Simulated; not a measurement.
# From PBE to G0W0: Al2O3 (Corundum)

How far does one-shot GW move the PBE gap of Al2O3 (Corundum)?

Main program and level: unnamed code; PBE, then G0W0 on it, plane waves, PAW.

**What was measured.**

- Gap 8.7 eV: optical band gap of host from absorption; optical absorption, quoted from earlier work; bulk crystal (high-purity reference sample) (quoted in “Multi-petahertz electron interference in Cr:Al2O3 solid-state material”, 2018, pmc:5906618).

Report form: the programs' logs are mostly left out.

### Step 1. Set-up

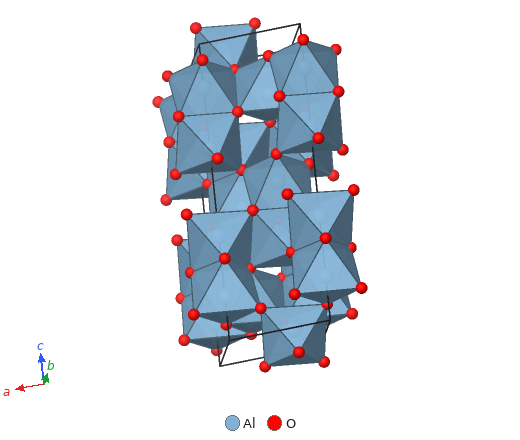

The cell as given, from a free direction (aluminium light blue, oxygen red). This picture shows the conventional cell, with its axes. Some periodic images of atoms are drawn too.

The cell and positions come from the Crystallography Open Database and are kept as given unless a step says otherwise.

### Step 2. Bands along the symmetry lines

Levels along a band path, at the cheap level, show where the edges lie and whether the meshes to come will hold them.

This step: DFT, PBE, plane waves, PAW; PAW set soft_1.

File input.yaml:

```yaml
crystal:
  lattice:
    - [2.38025, 1.3742379782, 4.3318666667]
    - [-2.38025, 1.3742379782, 4.3318666667]
    - [0.0, -2.7484759565, 4.3318666667]
  atoms:
    - { symbol: Al, position: [0.35216, 0.35216, 0.35216] }
    - { symbol: Al, position: [0.14784, 0.14784, 0.14784] }
    - { symbol: Al, position: [0.64784, 0.64784, 0.64784] }
    - { symbol: Al, position: [0.85216, 0.85216, 0.85216] }
    - { symbol: O, position: [0.55668, 0.94332, 0.25] }
    - { symbol: O, position: [0.25, 0.55668, 0.94332] }
    - { symbol: O, position: [0.94332, 0.25, 0.55668] }
    - { symbol: O, position: [0.44332, 0.05668, 0.75] }
    - { symbol: O, position: [0.75, 0.44332, 0.05668] }
    - { symbol: O, position: [0.05668, 0.75, 0.44332] }
kpoints:
  mp_grid: { grid: [6, 6, 6] }
  band_path:
    path:
      - [[0.0, 0.0, 0.0], [0.5, 0.5, 0.5], [0.76623952, 0.23376048, 0.5]]
      - [[0.5, -0.23376048, 0.23376048], [0.5, 0.0, 0.0], [0.0, 0.0, 0.0], [0.36688024, -0.36688024, 0.0]]
      - [[0.63311976, 0.0, 0.36688024], [0.5, 0.0, 0.5], [0.0, 0.0, 0.0]]
    npoints: 10
hamiltonian:
  xc: pbe
  pseudopotentials: { kind: paw, paw: { folder: soft_1 } }
scf:
  occupations: { method: fermi_dirac, width: 0.02 }
  n_extra_bands: 7
output:
  eigenvalues: true
  write_density: true
  write_potential: true
  elf: true
  volumetric_format: npy
```

Started as:

```console
$ dft run input.yaml --threads 4 --pin off --max-ram 138240MiB --backend cuda --events-out ev --progress --plain --runs-dir out --devices 1 --max-vram 26GiB
```

It took 5 s on 1 × NVIDIA H100 80GB HBM3 (shared by 3 runs) with 4 threads of AMD EPYC 7R13 (Zen 3), shared host; peak memory 0.91 GiB; 3.3 s of CPU time.

Numbers from this step:

- filled bands: 24
- gap: 6.219 eV
- valence top at: Γ
- conduction bottom at: Γ
- least direct gap: 6.219 eV

The gap is direct, at Γ.

The electronic bands at the labelled points (eV, zero at the top of the highest nominally filled band):

```csv
point,band 21,band 22,band 23,band 24,band 25,band 26,band 27,band 28
Γ,-0.50,-0.04,-0.04,0.00,6.22,9.17,10.76,11.55
T,-0.38,-0.38,-0.38,-0.38,8.68,8.68,11.11,11.11
H2,-0.85,-0.85,-0.51,-0.51,9.72,9.72,10.14,10.14
jump to H0,-0.85,-0.85,-0.51,-0.51,9.72,9.72,10.14,10.14
L,-0.91,-0.91,-0.27,-0.27,9.47,9.47,9.66,9.66
Γ,-0.50,-0.04,-0.04,0.00,6.22,9.17,10.76,11.55
S0,-0.89,-0.84,-0.56,-0.29,9.52,9.55,9.76,10.23
jump to S2,-0.89,-0.84,-0.56,-0.29,9.52,9.55,9.76,10.23
F,-1.03,-0.92,-0.74,-0.26,9.65,9.74,9.94,10.42
Γ,-0.50,-0.04,-0.04,0.00,6.22,9.17,10.76,11.55
```

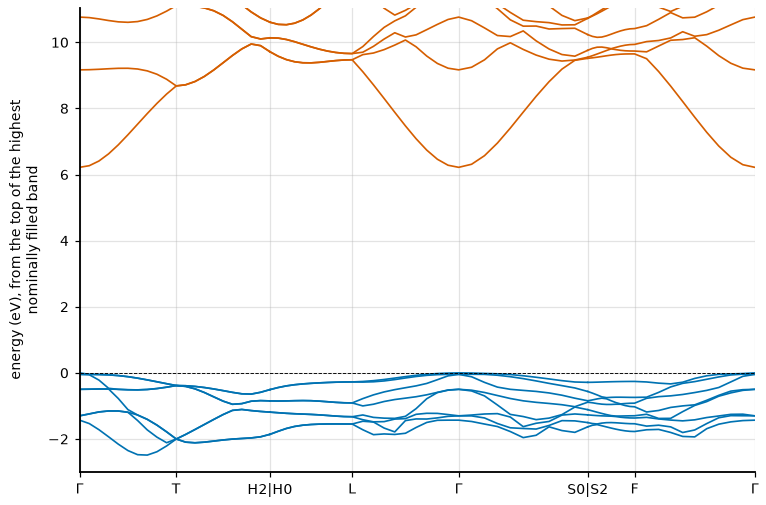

Electronic bands along the path; lines of filled and empty bands in two colours.

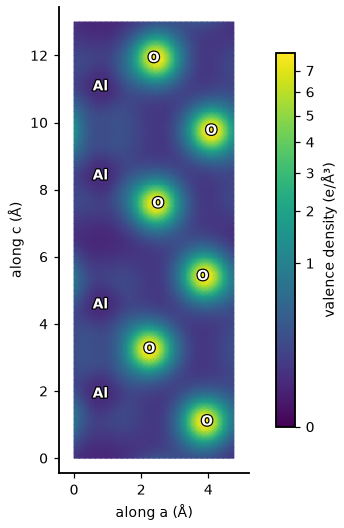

Valence density in the ac plane of the conventional cell at fractional y = 0.000, with atoms of Al and O within 0.2 Å of it. It is the smooth field of the valence electrons, not physical close to the nuclei. The map starts off the cell's origin, so that atoms lie inside it. The colour scale is stretched toward low values.

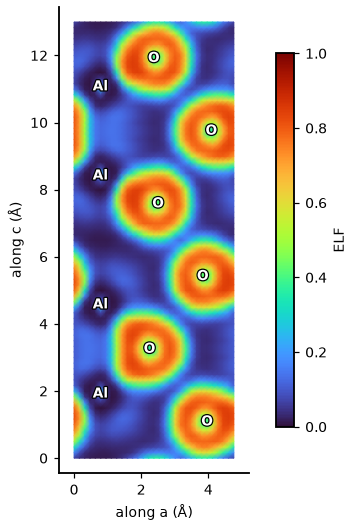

ELF in the ac plane of the conventional cell at fractional y = 0.000, with atoms of Al and O within 0.2 Å of it. It is the smooth field of the valence electrons, not physical close to the nuclei. The map starts off the cell's origin, so that atoms lie inside it.

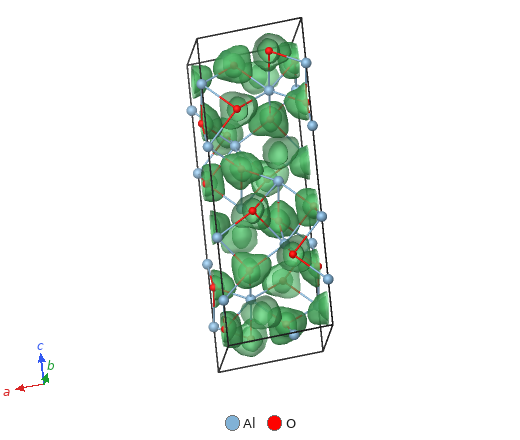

Surface of ELF = 0.77.

### Step 3. The quasiparticle correction

G0W0 replaces the xc potential by the self-energy, built once from these orbitals. Only a window of levels is corrected, while the sums run over the empty bands that the input names. This step takes hard PAW files.

This step: G0W0 on PBE, plane waves, PAW.

File input.yaml:

```yaml
crystal:
  lattice:
    - [2.38025, 1.3742379782, 4.3318666667]
    - [-2.38025, 1.3742379782, 4.3318666667]
    - [0.0, -2.7484759565, 4.3318666667]
  atoms:
    - { symbol: Al, position: [0.35216, 0.35216, 0.35216] }
    - { symbol: Al, position: [0.14784, 0.14784, 0.14784] }
    - { symbol: Al, position: [0.64784, 0.64784, 0.64784] }
    - { symbol: Al, position: [0.85216, 0.85216, 0.85216] }
    - { symbol: O, position: [0.55668, 0.94332, 0.25] }
    - { symbol: O, position: [0.25, 0.55668, 0.94332] }
    - { symbol: O, position: [0.94332, 0.25, 0.55668] }
    - { symbol: O, position: [0.44332, 0.05668, 0.75] }
    - { symbol: O, position: [0.75, 0.44332, 0.05668] }
    - { symbol: O, position: [0.05668, 0.75, 0.44332] }
kpoints:
  mp_grid: { grid: [4, 4, 4] }
hamiltonian:
  xc: pbe
  pseudopotentials: { kind: paw, source: dft }
scf:
  occupations: { method: fixed }
gw:
  n_empty_bands: 1430
  ecut_chi: 380
  qp_bands: [v3, c3]
  qp_kpoints: band_edges
  screening: { model: contour_deformation }
```

It took 1.9 min on 1 × NVIDIA H100 80GB HBM3 (shared by 3 runs) with 4 threads; peak memory 7.2 GiB.

This step gave:

```
bands summed                                 : 1470
RPA ε∞ on this mesh (eigenvalues)            : 3.084, 3.116, 3.116
plane waves in the screening matrix          : 1417
q-points in the mesh                         : 64
G0W0 gap on the mesh                         : 9.079 eV
k of the valence top                         : 0, 0, 0
k of the conduction bottom                   : 0, 0, 0
starting gap on the mesh                     : 6.225 eV
Z at the valence top                         : 0.8049
Z at the conduction bottom                   : 0.8492
least direct G0W0 gap on the computed points : 9.079 eV
```

The gap on the mesh goes from 6.22 eV to 9.08 eV, a correction of +2.85 eV. Between the two edge states, bare exchange in place of the xc potential would open the gap by 10.79 eV, and correlation takes back 7.93 eV.

Limits: finite bands, cutoff and mesh. v1 is the top filled band, c1 the lowest empty one. Levels before and after the correction, in eV, zero at the valence-band top of each column:

```csv
,conduction bottom,valence top
Kohn-Sham,6.22,0.00
G0W0,9.08,0.00
```

```csv
,level,occupation,energy (eV)
Kohn-Sham,Γ v3-v2,2,-0.046
Kohn-Sham,Γ v1,2,0.000
Kohn-Sham,Γ c1,0,6.225
Kohn-Sham,Γ c2,0,9.149
Kohn-Sham,Γ c3,0,10.759
G0W0,Γ v3-v2,2,-0.061
G0W0,Γ v1,2,0.000
G0W0,Γ c1,0,9.079
G0W0,Γ c2,0,12.046
G0W0,Γ c3,0,14.022
```

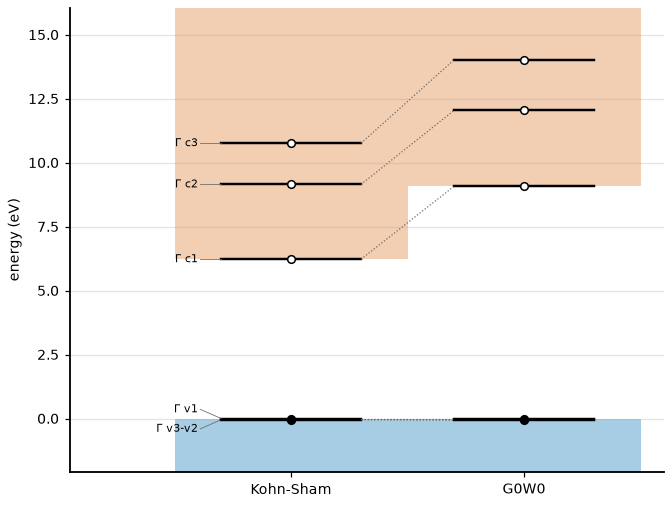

Levels before and after the correction. Shaded: valence and conduction bands. Filled marks are occupied levels, open marks empty ones.

How the two edges are built up, in eV (the quasiparticle level is the starting level plus Σx plus Σc less Vxc):

```csv
run,edge,start,Σx,Σc,Vxc,Z,QP
G0W0,valence top,9.34,-26.93,3.65,-21.39,0.80,7.45
G0W0,conduction bottom,15.56,-11.34,-4.28,-16.60,0.85,16.53
```

### Step 4. Outcome

| Item | Value |
| --- | --- |
| PBE gap | 6.22 eV, direct |
| G0W0 gap on the mesh | 9.08 eV, from k = Γ to k = Γ |
| GW settings | 4×4×4 mesh, 1430 empty bands, screening to 380 eV, hard PAW files |
| known limits | not at the basis limit |

The correction moves the gap on the mesh from 6.22 eV to 9.08 eV (+2.85 eV): the valence edge shifts by −1.89 eV and the conduction edge by +0.97 eV on the run's own scale. Z is 0.80 and 0.85 at the edges, as usual for well-defined quasiparticles. The GW step took 1.9 min, about 22 times the 5 s of the PBE step. The run is at finite bands, cutoff and mesh; with a second rung (896 bands and 270 eV gave 9.03 eV, 1470 bands and 380 eV 9.08 eV), a line in one over the bands estimates the limit at 9.16 eV on this mesh. Against experiment, by G0W0@PBE: the gap of 9.08 eV lies +0.38 eV from the measured 8.7 eV (optical, quoted 2018). An exciton line or allowed optical edge lies below the quasiparticle gap by the binding energy; a forbidden edge can push the onset above it. The step to the limit would move the fundamental gap by +0.08 eV. The calculation has static nuclei and no excitons; a measured gap holds zero-point and thermal motion, which mostly lowers it.

[Paths, hosts, dates, memory and timing lines, banners, echoed tables and standing remarks are left out of the program output.]

[Logs are printed without paths, hosts, clocks, repeated set-up lines and the standing remarks that a program may print on its own settings, such as how far it seeks lower states.]

[Runs of the session that timed out or met a known fault of the program may be left out.]

[Cells called generated may have been cut or substituted from an entry of the Crystallography Open Database or the Materials Project.]

[Hosts, paths, dates, database ids (printed as entryN), source tags and the programs' standing remarks are cut or masked in the printed files.]
